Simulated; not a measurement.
# The band structure of MoTe₂

Two layers of MoTe₂; a = 3.518 Å in the plane. The plot shows bands calculated with the PBE functional and spin–orbit coupling (a plane-wave cutoff of 420 eV and 12 × 12 × 1 k-points). Dots are the computed points. Zero is the top of the valence band.

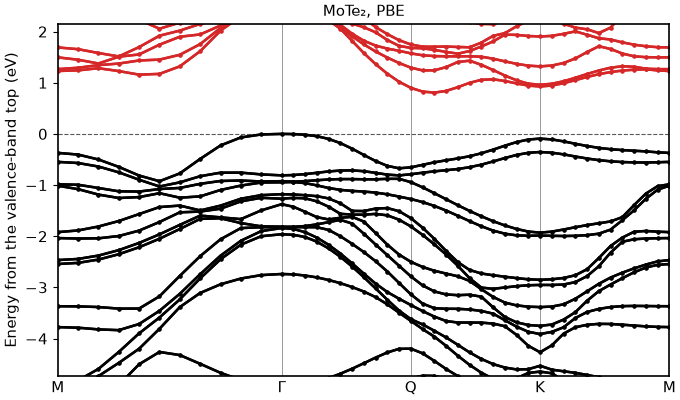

Along this path the valence-band top lies at Γ and the conduction-band bottom between Q and K (about 18 % of the way from Q). That makes an indirect gap of 0.81 eV. Vertical transitions start at 1.02 eV, at K. PBE as a rule gives too small a gap, so the measured one is probably larger.

Measured cost: 5.7 min on 4 threads of Arm Neoverse V2, shared host (SCF and bands, PBE+D3(BJ), spin-orbit, Te2Mo, 6 atoms, k-mesh 12×12×1, cutoff 420 eV).
